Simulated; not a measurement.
# CdCu2GeSe4: relaxation and properties

The task, for CdCu2GeSe4: find the equilibrium cell, compute bands, density of states and charges and compare with the cell as listed.

Program: an electronic-structure code. Level of theory: DFT r2SCAN, scalar-relativistic, plane waves, PAW. These are calculated values, not measurements.

**Experimental background.**

“Specific features of band structure and optical anisotropy of Cu2CdGeSe4 quaternary compounds”, 2013, arxiv:1311.6753 reports, for a bulk crystal of CdCu2GeSe4: band gap 1.2 eV (direct) at 300 K; lattice constant a 5.7482 ± 0.0002 Å; lattice constant c 11.0533 ± 0.0003 Å.

The runs below are set against these values where they give the same quantity.

## 1. The starting structure

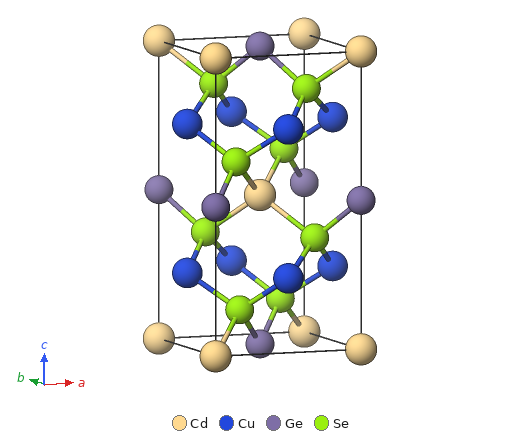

Start, viewed slightly off an axis; cadmium orange, copper blue, germanium purple, selenium green. Atoms on the faces are drawn again on the opposite ones. The cell drawn here is the conventional one.

Coordinates:

```cif
data_structure
_symmetry_space_group_name_H-M 'I-42m'
_symmetry_Int_Tables_number 121
_cell_length_a 5.7482
_cell_length_b 5.7482
_cell_length_c 11.0533
_cell_angle_alpha 90.000
_cell_angle_beta 90.000
_cell_angle_gamma 90.000
_cell_volume 365.22
loop_
_atom_site_label
_atom_site_type_symbol
_atom_site_symmetry_multiplicity
_atom_site_Wyckoff_symbol
_atom_site_fract_x
_atom_site_fract_y
_atom_site_fract_z
_atom_site_occupancy
Cd1 Cd 2 a 0.00000 0.00000 0.00000 1
Cu1 Cu 4 d 0.50000 0.00000 0.25000 1
Ge1 Ge 2 b 0.50000 0.50000 0.00000 1
Se1 Se 8 i 0.27050 0.27050 0.13370 1
```

The structure comes from the Crystallography Open Database.

## 2. Probe: one point at the start

input.yaml

```yaml
crystal:
  lattice:
    - [-2.8741, 2.8741, 5.52665]
    - [2.8741, -2.8741, 5.52665]
    - [2.8741, 2.8741, -5.52665]
  atoms:
    - { symbol: Cd, position: [0.0, 0.0, 0.0] }
    - { symbol: Cu, position: [0.25, 0.75, 0.5], spin: 1.0 }
    - { symbol: Cu, position: [0.75, 0.25, 0.5], spin: 1.0 }
    - { symbol: Ge, position: [0.5, 0.5, 0.0] }
    - { symbol: Se, position: [0.4042, 0.4042, 0.541] }
    - { symbol: Se, position: [0.5958, 0.1368, 0.0] }
    - { symbol: Se, position: [0.8632, 0.8632, 0.459] }
    - { symbol: Se, position: [0.1368, 0.5958, 0.0] }
basis:
  ecutwfc: 500
kpoints:
  mp_grid: { grid: [4, 4, 4] }
hamiltonian:
  xc: r2scan
scf:
  occupations: { method: gaussian, width: 0.1 }
  lower_state_search: "off"
output:
  forces: true
  stress: true
  eigenvalues: true
  populations: true
magnetization:
  spin_polarized: true
```

The run is started by

```
$ dft run input.yaml --threads 2 --pin off --max-ram 5120MiB --backend cpu --events-out ev --progress --plain --runs-dir out
```

Log, cut to the lines that bear on the results:

```text
Warning: RAYON_NUM_THREADS=2 ignored (pool sized by the plan → 2); use --threads N
[...]
Pseudopotentials: kind: paw
Pseudopotential: Cd, paw, valence charge 20, recommended cutoff 500 eV (meta_gga), Cd.paw
Pseudopotential: Cu, paw, valence charge 19, recommended cutoff 500 eV (meta_gga), Cu.paw
Pseudopotential: Ge, paw, valence charge 14, recommended cutoff 500 eV (meta_gga), Ge.paw
Pseudopotential: Se, paw, valence charge 16, recommended cutoff 500 eV (meta_gga), Se.paw
Functional definition: r2SCAN
[...]
Crystal: 8 atoms, lattice volume = 182.610 Å³
Basis set: ecut = 500 eV, 4661 PW (Γ), exchange–correlation on 216×216×216 points (64 copies of the dense FFT grid, shifted against one another)
Bands: 83, of which v1, the nominal top of the filled ones, is band 68 counted from 1 (67 counted from 0)
Symmetry: 8 space group operations
[...]
WARN: the starting moments were not kept: the SCF closed with an absolute magnetisation of 2.0e-5 μB, where they sum to 2 μB in size (2 sites). That is at most 0.1 of that sum. Measured as dr2_m measures the in/out step, that magnetisation stands 2.7e-11 eV from none, at or under the [...]
  atom   3  Cu     0.00000000    -0.00000000     0.00000000
  atom   4  Ge     0.00000000    -0.00000000    -0.00000000
  atom   5  Se    -0.08411015    -0.08411015     0.19262941
  atom   6  Se    -0.08411015     0.08411015    -0.19262941
  atom   7  Se     0.08411015     0.08411015     0.19262941
  atom   8  Se     0.08411015    -0.08411015    -0.19262941
[...]
--- Stress (GPa, compression-positive) ---
        0.864874       0.000000       0.000000
        0.000000       0.864874       0.000000
        0.000000      -0.000000       0.946311
  P = ⅓ Tr σ = 0.8920 GPa (8.920 kbar)
--- Band table (eV; the first three rows and the last of 26) ---
[...]
--- Löwdin populations: 8 sites ---
  site symbol       q [e]    m [muB]
     0     Cd     18.7495    -0.0000
     1     Cu     18.4220     0.0000
     2     Cu     18.4220     0.0000
     3     Ge     13.5361    -0.0000
     4     Se     16.5641     0.0000
     5     Se     16.5641     0.0000
     6     Se     16.5641     0.0000
     7     Se     16.5641     0.0000
  spilling = 0.004513 (of n_electrons = 136.000000)
```

It took 1.7 min on 2 threads of Intel Xeon Platinum 8488C (Sapphire Rapids), shared host; peak memory 1.3 GiB.

Per atom:

| atom | Löwdin electrons |
| --- | --- |
| Cd1 | 18.75 |
| Cu2 | 18.42 |
| Cu3 | 18.42 |
| Ge4 | 13.54 |
| Se5 | 16.56 |
| Se6 | 16.56 |
| Se7 | 16.56 |
| Se8 | 16.56 |

The Löwdin counts miss 0.61 of the 136 electrons, which the atomic orbitals do not span, so they are no charges.

The probe gives pressure 0.9 GPa, largest force 0.23 eV/Å, gap on this mesh 0.25 eV. By this gap the next run takes a mesh of 10×10×10 and a smearing of 0.01 eV.

(Continued in part 2 of 3.)
